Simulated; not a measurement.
# SiNH₅ (singlet): wave-function methods side by side at distance N1–H4 along a hydrogen transfer = 1.012 Å, cc-pVDZ

Aim: climb from Hartree-Fock through coupled cluster and multireference methods for SiNH₅ (singlet) at one geometry and basis, and see what each rung misses.

The runs use an electronic-structure code, Gaussian basis; cc-pVDZ, core rule «outside noble gas», up to 6 orbitals frozen.

To be run: UHF; CCSD(T) on RHF; CCSD(T) on UHF; BCCD(T) on RHF; CISD; CCSDT(Q) on RHF; CASSCF and MRCISD+Q, 2 electrons in 2 orbitals; CASSCF and NEVPT2, 2 electrons in 2 orbitals; CASSCF and MRCISD+Q, 8 electrons in 8 orbitals; CASSCF and NEVPT2, 8 electrons in 8 orbitals.

7 further runs of the same task are left out: 1 for a mislabelled method, 3 that didn't finish, 3 set aside as unsound or not needed.

### Step 1. What is computed

The geometry derives from fragments relaxed apart (PBE0/def2-TZVP) and kept rigid, so it is no stationary point. A hydrogen atom is moved between rigid fragments.

7 atoms, charge 0, spin multiplicity 1.

Atoms are counted from 1 here; the program's logs count them from 0.

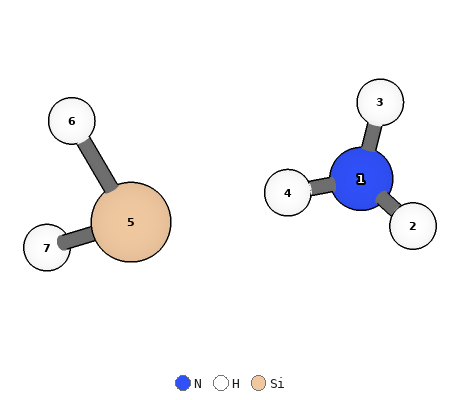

The geometry (nitrogen blue, hydrogen white, silicon light orange); atoms are numbered from 1 in the order of the file.

In the tables R marks a restricted determinant and U an unrestricted one; 'frontier' is the active space of 8 electrons in 8 orbitals; 'pair' is the active space of 2 electrons in 2 orbitals; energies count from the table's Hartree-Fock row.

### Step 2. UHF

File in.yaml:

```yaml
crystal:
  periodic: [false, false, false]
  atoms:
    - {symbol: N, position_ang: [-2.062236, 0.025300, -0.018825]}
    - {symbol: H, position_ang: [-2.359515, 0.993134, -0.018825]}
    - {symbol: H, position_ang: [-2.359515, -0.376999, 0.861435]}
    - {symbol: H, position_ang: [-1.049775, 0.025300, -0.018825]}
    - {symbol: Si, position_ang: [1.111764, 0.025300, -0.018825]}
    - {symbol: H, position_ang: [1.723945, -0.848984, 1.071187]}
    - {symbol: H, position_ang: [1.723945, -0.848984, -1.108837]}
basis:
  gaussian: {orbitals: cc-pVDZ}
magnetization: {spin_polarized: true, initial_magnetization: 0}
hamiltonian: {xc: hf}
output: {orbitals: {seedname: orbitals}}
```

The run is started by

```console
$ dft run in.yaml --threads 1 --pin off --events-out ev --progress --plain --max-ram 2393MiB
```

Log:

```text
Functional definition: HF
  name "HF"
  cite "Fock, Z. Phys. 61, 126 (1930) doi:10.1007/BF01340294"
  parent pbe
  exchange = exact_x
  correlation = 0
535 factors; integrals over basis functions are off by at most 1.3e-3 eV
mean field evaluation 1: about -9418.4741 eV, gradient 2.0e1 eV
mean field evaluation 2: about -9418.4756 eV, gradient 2.0e1 eV
mean field evaluation 4: about -9420.5492 eV, gradient 1.5e0 eV
mean field evaluation 8: about -9420.5833 eV, gradient 3.6e-3 eV
mean field evaluation 16: about -9420.6559 eV, gradient 7.3e-3 eV
mean field evaluation 32: about -9418.6787 eV, gradient 9.2e0 eV
mean field -9420.65604283 eV, -346.2027240240 hartree, gradient 3.5e-5 eV, S^2 0.348959; 2 other end points of the search recorded, 0 dependent functions left out
reference -9420.65604283 eV, -346.2027240240 hartree; 13, 13 occupied and 44, 44 virtual orbitals, 535 factors
Total energy: -9420.65604283 eV, -346.2027240240 hartree
```

Run time: 0.81 s. Hardware: 1 thread of Intel Xeon 6975P-C, shared host.

From the report: ⟨S²⟩ of the determinant 0.349 (pure singlet: 0.00).

The unrestricted solution breaks the spin symmetry, so the restricted determinant is unstable here.

### Step 3. CCSD(T) on RHF

Changes to in.yaml since step 2:

```diff
@@ -12,4 +12,4 @@
   gaussian: {orbitals: cc-pVDZ}
-magnetization: {spin_polarized: true, initial_magnetization: 0}
-hamiltonian: {xc: hf}
-output: {orbitals: {seedname: orbitals}}
+magnetization: {spin_polarized: false}
+correlation: {method: ccsd_t, electrons: outside_noble_gas}
+output: {forces: true}
```

Same command.

Log (excerpt; [...] marks lines left out):

```text
Functional definition: HF
  name "HF"
  cite "Fock, Z. Phys. 61, 126 (1930) doi:10.1007/BF01340294"
  parent pbe
[...]
535 factors; integrals over basis functions are off by at most 1.3e-3 eV
[...]
mean field -9420.58331996 eV, -346.2000515079 hartree, gradient 5.2e-6 eV, S^2 0.000000; 0 other end points of the search recorded, 0 dependent functions left out; unrestricted orbitals would lower it
6 core orbitals not correlated: weight in the atoms' cores, before any rotation towards them, 1.000 or more for the frozen orbitals, at most 0.000 for the correlated occupied ones
reference -9420.58331996 eV, -346.2000515079 hartree; 7, 7 occupied and 44, 44 virtual orbitals, 535 factors
second order -7.63726943 eV of doubles, -0.00000000 eV of singles
cycle   1  -8.43441501 eV  change   -8.0e-1 eV  update   7.3e-2
[...]
cycle  14  -8.80483689 eV  change   -2.7e-6 eV  update   2.2e-6
perturbative correction -0.19070343 eV, -0.0070082219 hartree
[...]
Total energy: -9429.57886029 eV, -346.5306315176 hartree
Atom 0 at    -2.062236     0.025300    -0.018825 Å, force    -0.846453    -0.792041    -0.787883 eV/Å
Atom 1 at    -2.359515     0.993134    -0.018825 Å, force     0.067285     0.527399     0.144177 eV/Å
Atom 2 at    -2.359515    -0.376999     0.861435 Å, force    -0.094474    -0.088416     0.531850 eV/Å
Atom 3 at    -1.049775     0.025300    -0.018825 Å, force     0.118807     0.320697     0.125579 eV/Å
Atom 4 at     1.111764     0.025300    -0.018825 Å, force     0.869332     0.185384    -0.047547 eV/Å
Atom 5 at     1.723945    -0.848984     1.071187 Å, force    -0.063447    -0.088514     0.155841 eV/Å
Atom 6 at     1.723945    -0.848984    -1.108837 Å, force    -0.051050    -0.064508    -0.122017 eV/Å
Dipole moment:     0.087306     0.152906     0.248834 e Å
```

Wall time 2 s (1 thread of Intel Xeon 6975P-C, shared host).

From the report: correlation -8.9955 eV; T1 0.011; largest double amplitude 0.09.

### Step 4. CCSD(T) on UHF

Changes to in.yaml since step 3:

```diff
@@ -12,3 +12,3 @@
   gaussian: {orbitals: cc-pVDZ}
-magnetization: {spin_polarized: false}
+magnetization: {spin_polarized: true, initial_magnetization: 0}
 correlation: {method: ccsd_t, electrons: outside_noble_gas}
```

The command is unchanged.

Log (excerpt; [...] marks lines left out):

```text
Functional definition: HF
  name "HF"
  cite "Fock, Z. Phys. 61, 126 (1930) doi:10.1007/BF01340294"
  parent pbe
[...]
535 factors; integrals over basis functions are off by at most 1.3e-3 eV
[...]
mean field -9420.65604283 eV, -346.2027240240 hartree, gradient 2.5e-6 eV, S^2 0.348949; 5 other end points of the search recorded, 0 dependent functions left out
determinant -9420.65604283 eV, -346.2027240240 hartree, with singles and doubles -9429.34203121 eV, -346.5219282095 hartree
determinant -9419.09171142 eV, -346.1452359049 hartree, with singles and doubles -9427.68811080 eV, -346.4611477555 hartree
determinant -9420.58331996 eV, -346.2000515079 hartree, with singles and doubles -9429.38851140 eV, -346.5236363248 hartree
[...]
second order -7.42144404 eV of doubles, -0.00000000 eV of singles
cycle   1  -8.68973745 eV  change   -3.7e-3 eV  update   9.7e-3
[...]
cycle  16  -8.72069798 eV  change    1.4e-8 eV  update   6.6e-7
perturbative correction -0.19347649 eV, -0.0071101300 hartree
[...]
Total energy: -9429.57021731 eV, -346.5303138938 hartree
Atom 0 at    -2.062236     0.025300    -0.018825 Å, force    -0.835969    -0.798270    -0.787039 eV/Å
Atom 1 at    -2.359515     0.993134    -0.018825 Å, force     0.070343     0.526553     0.143721 eV/Å
Atom 2 at    -2.359515    -0.376999     0.861435 Å, force    -0.095183    -0.088234     0.530890 eV/Å
Atom 3 at    -1.049775     0.025300    -0.018825 Å, force     0.100594     0.327418     0.127192 eV/Å
Atom 4 at     1.111764     0.025300    -0.018825 Å, force     0.859500     0.214309    -0.048693 eV/Å
Atom 5 at     1.723945    -0.848984     1.071187 Å, force    -0.056100    -0.103031     0.152845 eV/Å
Atom 6 at     1.723945    -0.848984    -1.108837 Å, force    -0.043186    -0.078744    -0.118916 eV/Å
Dipole moment:     0.088921     0.149898     0.248933 e Å
```

It took 11 s on 1 thread of Intel Xeon 6975P-C, shared host; peak memory 0.26 GiB.

From the report: ⟨S²⟩ of the determinant 0.349 (pure singlet: 0.00); correlation -8.9142 eV; T1 0.066; largest double amplitude 0.10.

### Step 5. BCCD(T) on RHF

Changes to in.yaml since step 4:

```diff
@@ -12,4 +12,3 @@
   gaussian: {orbitals: cc-pVDZ}
-magnetization: {spin_polarized: true, initial_magnetization: 0}
-correlation: {method: ccsd_t, electrons: outside_noble_gas}
-output: {forces: true}
+magnetization: {spin_polarized: false}
+correlation: {method: bccd_t, electrons: outside_noble_gas}
```

Launched as before.

Log (excerpt; [...] marks lines left out):

```text
Functional definition: HF
  name "HF"
  cite "Fock, Z. Phys. 61, 126 (1930) doi:10.1007/BF01340294"
  parent pbe
[...]
535 factors; integrals over basis functions are off by at most 1.3e-3 eV
[...]
mean field -9420.58331996 eV, -346.2000515079 hartree, gradient 5.2e-6 eV, S^2 0.000000; 0 other end points of the search recorded, 0 dependent functions left out; unrestricted orbitals would lower it
6 core orbitals not correlated: weight in the atoms' cores, before any rotation towards them, 1.000 or more for the frozen orbitals, at most 0.000 for the correlated occupied ones
reference -9420.58331996 eV, -346.2000515079 hartree; 7, 7 occupied and 44, 44 virtual orbitals, 535 factors
second order -7.63726943 eV of doubles, -0.00000000 eV of singles
cycle   1  -8.44383174 eV  change   -8.1e-1 eV  update   7.3e-2
[...]
cycle  12  -8.79758534 eV  change    2.0e-6 eV  update   9.7e-6
perturbative correction -0.19833994 eV, -0.0072888585 hartree
Total energy: -9429.57924525 eV, -346.5306456646 hartree
```

Run time: 1.1 s. Hardware: 1 thread of Intel Xeon 6975P-C, shared host.

From the report: correlation -8.9959 eV; largest double amplitude 0.09.

### Step 6. CISD

Changes to in.yaml since step 5:

```diff
@@ -12,3 +12,2 @@
   gaussian: {orbitals: cc-pVDZ}
-magnetization: {spin_polarized: false}
-correlation: {method: bccd_t, electrons: outside_noble_gas}
+correlation: {active_space: {ras: {orbitals: [7, 0, 44], electrons: 14, max_holes: 2, max_particles: 2}, fixed_orbitals: true}}
```

Launched as before.

Log:

```text
Functional definition: HF
  name "HF"
  cite "Fock, Z. Phys. 61, 126 (1930) doi:10.1007/BF01340294"
  parent pbe
  exchange = exact_x
  correlation = 0
535 factors; integrals over basis functions are off by at most 1.3e-3 eV
mean field evaluation 1: about -9418.4741 eV, gradient 2.9e1 eV
mean field evaluation 2: about -9418.4756 eV, gradient 2.9e1 eV
mean field evaluation 4: about -9420.5492 eV, gradient 2.2e0 eV
mean field evaluation 8: about -9420.5833 eV, gradient 5.0e-3 eV
mean field -9420.58331996 eV, -346.2000515079 hartree, gradient 5.2e-6 eV, S^2 0.000000; 0 other end points of the search recorded, 0 dependent functions left out
reference -9420.58331996 eV, -346.2000515079 hartree; 13, 13 occupied and 44, 44 virtual orbitals, 535 factors
state -9428.51765900 eV, -346.4916330894 hartree
Total energy: -9428.51765900 eV, -346.4916330894 hartree
```

Wall time 3 s (1 thread of Intel Xeon 6975P-C, shared host).

From the report: 135,213 determinants.

### Step 7. CCSDT(Q) on RHF

Changes to in.yaml since step 6:

```diff
@@ -12,2 +12,3 @@
   gaussian: {orbitals: cc-pVDZ}
-correlation: {active_space: {ras: {orbitals: [7, 0, 44], electrons: 14, max_holes: 2, max_particles: 2}, fixed_orbitals: true}}
+magnetization: {spin_polarized: false}
+correlation: {method: ccsdt_q, electrons: outside_noble_gas}
```

Launched as before.

Log (excerpt; [...] marks lines left out):

```text
Functional definition: HF
  name "HF"
  cite "Fock, Z. Phys. 61, 126 (1930) doi:10.1007/BF01340294"
  parent pbe
[...]
1092 factors; integrals over basis functions are off by at most 2.2e-7 eV
[...]
mean field -9420.58336064 eV, -346.2000530028 hartree, gradient 5.3e-6 eV, S^2 0.000000; 0 other end points of the search recorded, 0 dependent functions left out; unrestricted orbitals would lower it
6 core orbitals not correlated: weight in the atoms' cores, before any rotation towards them, 1.000 or more for the frozen orbitals, at most 0.000 for the correlated occupied ones
reference -9420.58336064 eV, -346.2000530028 hartree; 7, 7 occupied and 44, 44 virtual orbitals, 1092 factors
second order -7.63731670 eV of doubles, -0.00000000 eV of singles
cycle   1  -8.43440735 eV  change   -8.0e-1 eV  update   8.1e-2
[...]
cycle  17  -9.02093422 eV  change   -7.0e-7 eV  update   1.4e-6
perturbative correction -0.01369108 eV, -0.0005031378 hartree
Total energy: -9429.61798594 eV, -346.5320693585 hartree
```

Wall time 37 s (1 thread of Intel Xeon 6975P-C, shared host); peak memory 0.68 GiB.

From the report: correlation -9.0346 eV; T1 0.011; largest double amplitude 0.11.

(Continued in part 2 of 2.)
